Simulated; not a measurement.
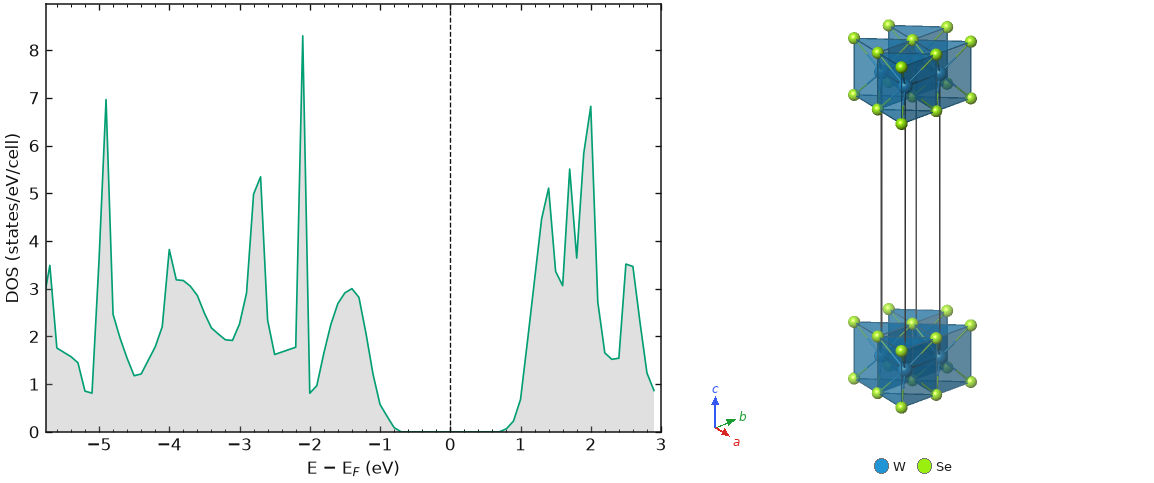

Density of states, beside the structure. Energies are counted from the Fermi level.

Calculation on WSe2, space group P-6m2 (No. 187), 3 atoms in the cell; a = 3.32 Å, b = 3.32 Å, c = 16.66 Å, α = 90.00°, β = 90.00°, γ = 120.00°.

Method: DFT PBE, scalar-relativistic, plane waves, PAW, no spin polarisation, 6×6×1 k mesh, 420 eV cutoff, Gaussian smearing of 0.1 eV.

Q: Metal or insulator, going by the density of states?

A: There is a gap; over the k points computed it is 1.52 eV.

The k mesh is coarse for this system. Spin-orbit coupling is left out, which matters for W.

The PBE single point behind this (3 atoms in its input) took 7.3 s of wall time on one thread (processor not recorded). The program was a development build.
